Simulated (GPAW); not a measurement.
# Core-hole calculation of the Cu K edge in CdCu2GeSe4 (I-42m), part 2 of 3

Aim: the near-edge shape at the Cu K edge of CdCu2GeSe4 (I-42m), and what the core hole does to it.

GPAW 26.7.0; X-ray absorption from dipole matrix elements to empty bands, plane-wave PAW LDA.

So far. Step 2 (The field without a hole): The mesh shows no gap, so the system is treated as a metal and the core electron is put at the Fermi level (neutral cell). Step 3 (Spectrum without a core hole, Cu atom 7): Main maxima below 30 eV (height): 7.0 eV (1.34), 13.2 eV (1.58) and 29.2 eV (1.14). A K edge sees empty p states on the absorber.

**5. Spectrum with XCH, Cu atom 7**

The holes are 6.9 Å apart. In GPAW the data set carries the hole's charge, so charge=0 means a charged cell and charge=-1 a neutral one. The excited electron is kept in the cell, where it fills the lowest empty states and screens the hole. After the field has converged, empty bands are computed with the density fixed and the dipole matrix elements are summed.

Contents of xas.py:

```python
import numpy as np
from ase import Atoms
from ase.parallel import parprint, paropen
from gpaw import GPAW, PW, FermiDirac, Mixer, MixerDif, setup_paths
from gpaw.test import gen
setup_paths.insert(0, '.')
gen('Cu', name='fch1s', xcname='LDA', corehole=(1, 0, 1), write_xml=True)
from gpaw.mpi import world
world.barrier()

atoms = Atoms('Cd2Se8Ge2Cu4',
    cell=[[-2.8741, 2.8741, 5.52665],
     [2.8741, -2.8741, 5.52665],
     [5.7482, 5.7482, 0]],
    scaled_positions=[[0, 0, 0],
     [0.5, 0.5, 0.5],
     [0.1368, 0.5958, 0],
     [0.6368, 0.0958, 0.5],
     [0.6337, 0.6337, 0.2295],
     [0.1337, 0.1337, 0.7295],
     [0.5958, 0.1368, 0],
     [0.0958, 0.6368, 0.5],
     [0.1337, 0.1337, 0.2705],
     [0.6337, 0.6337, 0.7705],
     [0.5, 0.5, 0],
     [0, 0, 0.5],
     [0.5, 0, 0.25],
     [0, 0.5, 0.75],
     [0, 0.5, 0.25],
     [0.5, 0, 0.75]],
    pbc=True)
atoms.calc = calc = GPAW(legacy_gpaw=True, mode=PW(430), xc='LDA', setups={12: 'fch1s'},
    kpts={'size': (4, 4, 3), 'gamma': True}, occupations=FermiDirac(0.1),
    charge=-1, mixer=Mixer(0.1, 5, 50), maxiter=150,
    convergence={'density': 0.0001}, txt='scf.txt')
energy = atoms.get_potential_energy() + calc.get_reference_energy()
ef = calc.get_fermi_level()
out = dict(energy=energy, fermi=ef, forces=atoms.get_forces().tolist())
parprint(f'all-electron energy {energy:.4f} eV, Fermi level {ef:.4f} eV')
ev = np.array([[calc.get_eigenvalues(k, s) for k in range(len(calc.get_ibz_k_points()))] for s in range(calc.get_number_of_spins())])
out['homo'], out['lumo'], out['counts'] = ev[ev < ef].max(), ev[ev > ef].min(), sorted(set((ev < ef).sum((0, 2)).tolist()))
out['filled'] = (ev[:, 0] < ef).sum(1).tolist()

from ase.units import Ha
from gpaw.xas import dipole_matrix_elements
nb = int(calc.get_number_of_electrons() / 2) + 219
top, nb = nb, nb + 8 + nb // 12
nscf = calc.fixed_density(kpts={'size': (4, 4, 3), 'gamma': True}, nbands=nb,
    convergence={'bands': top, 'eigenstates': 1e-5}, maxiter=60, txt='nscf.txt')
cell = atoms.cell.array
ops = [cell.T @ U.T @ np.linalg.inv(cell.T) for U in nscf.wfs.kd.symmetry.op_scc]
E = np.arange(-6, 34, 0.1)
fwhm = np.interp(E, [4, 25], [1.55, 3.5])
Y, X, zero, highest = 0, 0, 1e9, 1e9
for spin in range(nscf.get_number_of_spins()):
    wfs = nscf.wfs
    A = dipole_matrix_elements(wfs.setups[12])
    eps = np.zeros((wfs.kd.nibzkpts, nb))
    d = np.zeros((3, A.shape[1], wfs.kd.nibzkpts, nb), complex)
    for kpt in wfs.kpt_u:
        if kpt.s == spin and 12 in kpt.P_ani:
            eps[kpt.k] = kpt.eps_n * Ha
            d[:, :, kpt.k] = (kpt.weight * wfs.nspins / 2) ** 0.5 * np.inner(A, kpt.P_ani[12])
    world.sum(eps)
    world.sum(d)
    T = np.einsum('amkn,bmkn->abkn', d, d.conj()).real
    T = sum(np.einsum('ai,ijkn,bj->abkn', R, T, R) for R in ops) / len(ops)
    empty = eps > ef
    zero, highest = min(zero, eps[empty].min()), min(highest, eps[:, top - 1].min())
    lines = [(eps, T, empty)] if spin == 0 else lines + [(eps, T, empty)]
for eps, T, empty in lines:
    f = np.einsum('aakn->akn', T).reshape(3, -1)
    x = eps.ravel() - zero
    w = np.interp(x, E, fwhm) / 2.35482
    g = np.exp(-0.5 * ((E[:, None] - x) / w) ** 2) / (w * (2 * np.pi) ** 0.5)
    Y = Y + (f * empty.ravel()) @ g.T
    X = X + (f * ~empty.ravel()) @ g.T
out.update(E=E.round(2).tolist(), xas=Y.tolist(), xes=X.tolist(), zero=zero, valid=highest - zero, nk=len(eps), nb=nb)
for i in range(0, len(E), 10):
    parprint(f'{E[i]:7.2f}', *(f'{v:10.3e}' for v in Y[:, i]))
import json
with paropen('out.json', 'w') as f:
    json.dump(out, f)
```

The run is started by

```console
OMP_NUM_THREADS=1 mpirun -n 4 gpaw python xas.py
```

Numbers of over 12 decimals in the logs are rounded to 6 here.

Output:

```text
Input parameters:
  charge: -1
  convergence: {density: 0.0001}
  kpts: {gamma: True,
         size: (4, 4, 3)}
  maxiter: 150
  mixer: {backend: pulay,
          beta: 0.1,
          method: separate,
          nmaxold: 5,
          weight: 50}
  mode: {ecut: 430.0,
         name: pw}
  occupations: {fixmagmom: False,
                name: fermi-dirac,
                width: 0.1}
  setups: {12: fch1s}

Initialize ...

[... PAW data sets ...]

Reference energy: -1117050.449301  # eV

Spin-paired calculation

[... convergence settings ...]
Symmetries present (total): 1
  [... symmetry matrices ...]

48 k-points: 4 x 4 x 3 Monkhorst-Pack grid + [1/8,1/8,0.000000]
26 k-points in the irreducible part of the Brillouin zone
       k-points in crystal coordinates                weights
   0:     0.00000000    0.00000000    0.00000000          1/48
   1:     0.00000000    0.00000000    0.33333333          2/48
   2:     0.00000000    0.25000000   -0.33333333          2/48
   3:     0.00000000    0.25000000    0.00000000          2/48
   4:     0.00000000    0.25000000    0.33333333          2/48
   5:     0.00000000    0.50000000    0.00000000          1/48
   6:     0.00000000    0.50000000    0.33333333          2/48
   7:     0.25000000   -0.25000000   -0.33333333          2/48
   8:     0.25000000   -0.25000000    0.00000000          2/48
   9:     0.25000000   -0.25000000    0.33333333          2/48
          ...
  25:     0.50000000    0.50000000    0.33333333          2/48

Wave functions: Plane wave expansion
  Cutoff energy: 430.000 eV
  Number of coefficients (min, max): 7384, 7431
  Pulay-stress correction: 0.000000 eV/Ang^3 (de/decut=0.000000)
  Using FFTW library
  Wavefunction extrapolation:
    Improved wavefunction reuse through dual PAW basis

Occupation numbers: Fermi-Dirac:
  width: 0.1000  # eV

Eigensolver
   Davidson(niter=2)

Densities:
  Coarse grid: 35*35*40 grid
  Fine grid: 70*70*80 grid
  Total Charge: 0.000000

Density mixing:
  Method: separate
  Backend: pulay
  Linear mixing parameter: 0.1
  old densities: 5
  Width of damping distribution: 1.1
  Damping of long wavelength oscillations: 50

[... Hamiltonian set-up ...]
Number of atoms: 16
Number of atomic orbitals: 94
Number of bands in calculation: 79
Number of valence electrons: 125
Bands to converge: occupied

... initialized

Initializing position-dependent things.

Density initialized from atomic densities
Creating initial wave functions:
  79 bands from LCAO basis set

                         Se

               Se
                 Se Cd
           Ge         Cu
         Se            Se
             Cu            Cu
              Se        Se
                SeCu

                    Ge
           Cd

Atomic positions and initial magnetic moments

Positions:
   0 Cd     0.000000    0.000000    0.000000    ( 0.0000,  0.0000,  0.0000)
   1 Cd     2.874100    2.874100    5.526650    ( 0.0000,  0.0000,  0.0000)
   2 Se     1.319212   -1.319212    4.048824    ( 0.0000,  0.0000,  0.0000)
   3 Se     1.319212    4.428988    4.048824    ( 0.0000,  0.0000,  0.0000)
   4 Se     1.319212    1.319212    7.004476    ( 0.0000,  0.0000,  0.0000)
   5 Se     4.193312    4.193312    1.477826    ( 0.0000,  0.0000,  0.0000)
   6 Se    -1.319212    1.319212    4.048824    ( 0.0000,  0.0000,  0.0000)
[...]
13 Cu     5.748200    2.874100    2.763325    ( 0.0000,  0.0000,  0.0000)
  14 Cu     2.874100    0.000000    2.763325    ( 0.0000,  0.0000,  0.0000)
  15 Cu     2.874100    5.748200    2.763325    ( 0.0000,  0.0000,  0.0000)

Unit cell:
           periodic     x           y           z      points  spacing
  1. axis:    yes   -2.874100    2.874100    5.526650    35     0.1871
  2. axis:    yes    2.874100   -2.874100    5.526650    35     0.1871
  3. axis:    yes    5.748200    5.748200    0.000000    40     0.2032

  Lengths:   6.860376   6.860376   8.129182
  Angles:   90.000000  90.000000  72.665467

Effective grid spacing dv^(1/3) = 0.1953

iter:   1   -85.297315
iter:   2   -80.070556   -0.70  -1.16
iter:   3   -78.561750   -1.65  -1.27
iter:   4   -77.747983   -1.22  -1.35
iter:   5   -77.467998   -2.35  -1.62
iter:   6   -77.718228   -1.39  -1.71
iter:   7   -77.476325   -2.97  -2.25
iter:   8   -77.346829   -2.22  -2.36
iter:   9   -77.344705   -3.78  -2.53
iter:  10   -77.342942c  -4.03  -2.74
iter:  11   -77.343507c  -3.80  -3.07
iter:  12   -77.342136c  -4.18  -3.28
iter:  13   -77.342119c  -5.92  -3.57
iter:  14   -77.342156c  -5.18  -3.60
iter:  15   -77.342097c  -5.10  -3.84
iter:  16   -77.342078c  -6.42  -4.04c
iter:  17   -77.342075c  -6.64  -4.14c
iter:  18   -77.342077c  -6.72  -4.23c
iter:  19   -77.342070c  -6.73  -4.46c
iter:  20   -77.342070c  -7.64c -4.78c

Converged after 20 iterations.

Dipole moment: (-0.252501, -0.147029, -29.974616) |e|*Ang

Energy contributions relative to reference atoms: (reference = -1117050.449301)

Kinetic:       +109.189164
Potential:     -107.205726
External:        +0.000000
XC:             -79.536555
Entropy (-ST):   -0.114228
Local:           +0.268160
SIC:             +0.000000
--------------------------
Free energy:    -77.399184
Extrapolated:   -77.342070

Showing only first 2 kpts
 Kpt  Band  Eigenvalues  Occupancy
  0    60      4.96723    1.99991
  0    61      5.02664    1.99984
  0    62      5.04366    1.99981
  0    63      5.45189    1.98851

  1    60      4.63297    2.00000
  1    61      4.96112    1.99991
  1    62      5.88690    1.38163
[...]
Fermi level: 5.96729

No gap
No difference between direct/indirect transitions

Forces in eV/Ang:
  0 Cd   -0.22766    0.02213    0.01570
  1 Cd    0.22766   -0.02213    0.01571
  2 Se    0.43594   -0.44305   -0.48035
  3 Se    0.83145   -0.28265   -0.31181
  4 Se    0.19803    0.87923    0.32555
  5 Se    0.54667    0.39371    0.44393
  6 Se   -0.83144    0.28265   -0.31180
[...]
13 Cu   -0.00001    0.00001    0.00922
 14 Cu   -0.00001    0.00001    0.17214
 15 Cu    0.00001   -0.00001   -0.17169
Scalar-relativistic atomic LDA calculation for Cu (Copper, Z=29)
Core hole in 1s state (1s occupation: 1.0)
600 radial gridpoints.
|------------------------------------------------|
|------------------------------------------------|
[... the atom generator's iteration count ...]

Energy contributions:
-------------------------
Kinetic:    +1336.692400
XC:           -57.131451
Potential:  -2600.779951
-------------------------
Total:      -1321.219003

state      eigenvalue         ekin         rmax
-----------------------------------------------
1s^1.0 :  -337.058981   426.036309        0.034
2s^2.0 :   -41.859242    83.018235        0.193
2p^6.0 :   -37.118937    82.366106        0.153
3s^2.0 :    -4.941495    18.413630        0.596
3p^6.0 :    -3.402187    16.582998        0.594
3d^10.0:    -0.747943    11.230631        0.562
4s^1.0 :    -0.517664     1.791433        2.006
4p^0.0 :    -0.294182     1.077284        2.520
-----------------------------------------------
(units: Bohr and Hartree)

Generating PAW setup
Kinetic energy of the core from tauc = 1233.538363
Cutoffs:
rc(s)=2.200
rc(p)=2.200
rc(d)=2.000
rc(vbar)=1.800
rc(comp)=2.000
rc(nct)=2.200

Kinetic energy of the core states: 1222.594660
Charge: 1.0
Core electrons: 17.0
Valence electrons: 11.0
Pseudo-core charge: 0.267927
Shape function alpha=2.500
Pseudo-electron charge 3.306954
state    eigenvalue         norm
--------------------------------
4s(1) :    -0.517664     1.110086
*s    :     0.482336
4p(0) :    -0.294182     1.012069
*p    :     0.705818
3d(10):    -0.747943     0.192894
*d    :     0.252057
--------------------------------

Diagonalizing with gridspacing h=0.050

state   all-electron     PAW
-------------------------------
4s:      -0.517664    -0.517809
4p:      -0.294182    -0.294289
3d:      -0.747943    -0.748405
*f:                   -0.018700
-------------------------------
all-electron energy -1117127.7914 eV, Fermi level 5.9673 eV
[...]
31.00  1.689e-07  1.692e-07  1.669e-07
  32.00  1.742e-07  1.741e-07  1.683e-07
  33.00  1.762e-07  1.752e-07  1.701e-07
```

Wall time 11 min (4 MPI ranks of Arm Neoverse V2, shared host); peak memory 0.87 GiB.

The Cu K spectrum, Cu atom 7, excited-electron core hole (neutral cell) (energy from the lowest empty level; intensity scaled to a mean of 1 over the first 20 eV; polarised curves are means over the symmetry-equivalent atoms):

| E (eV) | isotropic | ε ⊥ c | ε ∥ c |
| --- | --- | --- | --- |
| -2.0 | 0.00 | 0.00 | 0.00 |
| -0.5 | 0.04 | 0.05 | 0.01 |
| 1.0 | 0.31 | 0.35 | 0.23 |
| 2.5 | 0.64 | 0.52 | 0.86 |
| 4.0 | 1.10 | 0.94 | 1.43 |
| 5.5 | 1.44 | 1.53 | 1.26 |
| 7.0 | 1.16 | 1.24 | 1.00 |
| 8.5 | 0.99 | 1.00 | 0.97 |
| 10.0 | 1.01 | 1.02 | 0.97 |
| 11.5 | 1.42 | 1.42 | 1.41 |
| 13.0 | 1.27 | 1.24 | 1.31 |
| 14.5 | 0.99 | 1.00 | 0.96 |
| 16.0 | 0.96 | 0.96 | 0.95 |
| 17.5 | 0.95 | 0.96 | 0.93 |
| 19.0 | 0.89 | 0.88 | 0.91 |
| 20.5 | 0.88 | 0.88 | 0.88 |
| 22.0 | 0.88 | 0.89 | 0.87 |
| 23.5 | 0.90 | 0.90 | 0.90 |
| 25.0 | 0.94 | 0.93 | 0.94 |
| 26.5 | 0.98 | 0.98 | 0.99 |
| 28.0 | 0.99 | 0.98 | 1.00 |
| 29.5 | 0.95 | 0.95 | 0.96 |
| 31.0 | 0.95 | 0.95 | 0.94 |

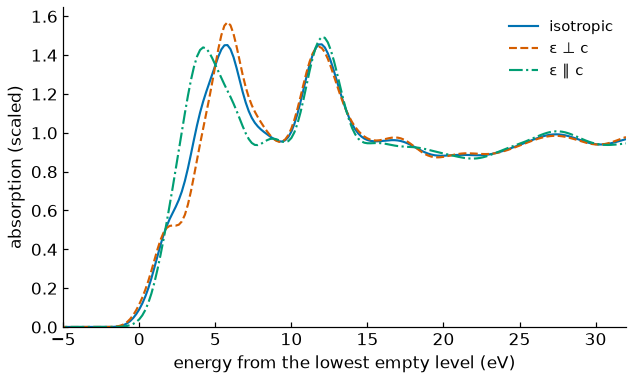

The Cu K edge, Cu atom 7, excited-electron core hole (neutral cell): main maxima at 5.8, 12.0 and 27.4 eV.

Main maxima below 30 eV (height): 5.8 eV (1.45), 12.0 eV (1.46) and 27.4 eV (0.99). 

The total-energy difference is 8991.62 eV. One term is added: -29.79 eV, since the hole is spin-paired here and a spin-polarised one costs that much less in the free atom (computed apart). The photon energy is then 8961.83 eV. The tabulated edge of the element is 8979 eV. The functional leaves an error in such absolute values: in the free atom LDA prices this hole 18.3 eV below PBE (computed apart), and PBE is itself good to a few eV.

**6. Reference energy of the cell**

The cell and mesh change for the next run, so it gets a reference energy of its own.

Contents of scf.py:

```python
import numpy as np
from ase import Atoms
from ase.parallel import parprint, paropen
from gpaw import GPAW, PW, FermiDirac, Mixer, MixerDif, setup_paths
from gpaw.test import gen
setup_paths.insert(0, '.')
gen('Cu', name='nch1s', xcname='LDA', corehole=(1, 0, 0), write_xml=True)
from gpaw.mpi import world
world.barrier()

atoms = Atoms('CdSe4GeCu2',
    cell=[[0, -5.7482, 0],
     [-5.7482, 0, 0],
     [2.8741, -2.8741, -5.52665]],
    scaled_positions=[[0, 0, 0],
     [0.5958, 0.4042, 0.2674],
     [0.4042, 0.1368, 0.7326],
     [0.1368, 0.8632, 0.2674],
     [0.8632, 0.5958, 0.7326],
     [0.5, 0.5, 0],
     [0.75, 0.75, 0.5],
     [0.25, 0.25, 0.5]],
    pbc=True)
atoms.calc = calc = GPAW(legacy_gpaw=True, mode=PW(430), xc='LDA', setups={6: 'nch1s'},
    kpts={'size': (5, 5, 5), 'gamma': True}, occupations=FermiDirac(0.1),
    charge=0, mixer=Mixer(0.1, 5, 50), maxiter=150,
    convergence={'density': 0.0001}, txt='scf.txt')
energy = atoms.get_potential_energy() + calc.get_reference_energy()
ef = calc.get_fermi_level()
out = dict(energy=energy, fermi=ef, forces=atoms.get_forces().tolist())
parprint(f'all-electron energy {energy:.4f} eV, Fermi level {ef:.4f} eV')
ev = np.array([[calc.get_eigenvalues(k, s) for k in range(len(calc.get_ibz_k_points()))] for s in range(calc.get_number_of_spins())])
out['homo'], out['lumo'], out['counts'] = ev[ev < ef].max(), ev[ev > ef].min(), sorted(set((ev < ef).sum((0, 2)).tolist()))
out['filled'] = (ev[:, 0] < ef).sum(1).tolist()
import json
with paropen('out.json', 'w') as f:
    json.dump(out, f)
```

The run is started by

```console
OMP_NUM_THREADS=1 mpirun -n 4 gpaw python scf.py
```

Output:

```text
Input parameters:
  convergence: {density: 0.0001}
  kpts: {gamma: True,
         size: (5, 5, 5)}
  maxiter: 150
  mixer: {backend: pulay,
          beta: 0.1,
          method: separate,
          nmaxold: 5,
          weight: 50}
  mode: {ecut: 430.0,
         name: pw}
  occupations: {fixmagmom: False,
                name: fermi-dirac,
                width: 0.1}
  setups: {6: nch1s}

Initialize ...

[...]
warnings.warn(
<dir> UserWarning: Using symmetrized grid: (35,35,35).

  warnings.warn('Using symmetrized grid: ({},{},{}).\n'.format(*N_c))
<dir> UserWarning: Using symmetrized grid: (35,35,35).

  warnings.warn('Using symmetrized grid: ({},{},{}).\n'.format(*N_c))
<dir> UserWarning: Using symmetrized grid: (35,35,35).

  warnings.warn('Using symmetrized grid: ({},{},{}).\n'.format(*N_c))
all-electron energy -563059.7137 eV, Fermi level 5.1787 eV
[key lines of the parts left out:]
Converged after 19 iterations.
Dipole moment: (0.000000, 0.000000, -0.000000) |e|*Ang
Free energy:    -35.045219
Fermi level: 5.17866
```

Wall time 37 s (4 MPI ranks); peak memory 0.27 GiB; 2.5 min of CPU time.

Reference energy: -563059.714 eV with the cores included.

(Part 2 of 3 ends here.)

[Banner, clock and machine lines of the logs are left out without a mark of their own.]

[Logs are printed without paths, hosts, clocks, repeated set-up lines and the standing remarks that a program may print on its own settings, such as how far it seeks lower states.]

[Hosts, paths, dates, database ids (printed as entryN), source tags and the programs' standing remarks are cut or masked in the printed files.]

[Lists of maxima count a maximum above −3 eV only where it reaches 4 % of the highest in the window and stands out from its surroundings by 2 % of it (1.5 % where it reaches 55 %); shoulders and weaker maxima are passed over, and of the rest the first, up to two pre-edge ones and the few strongest are named.]
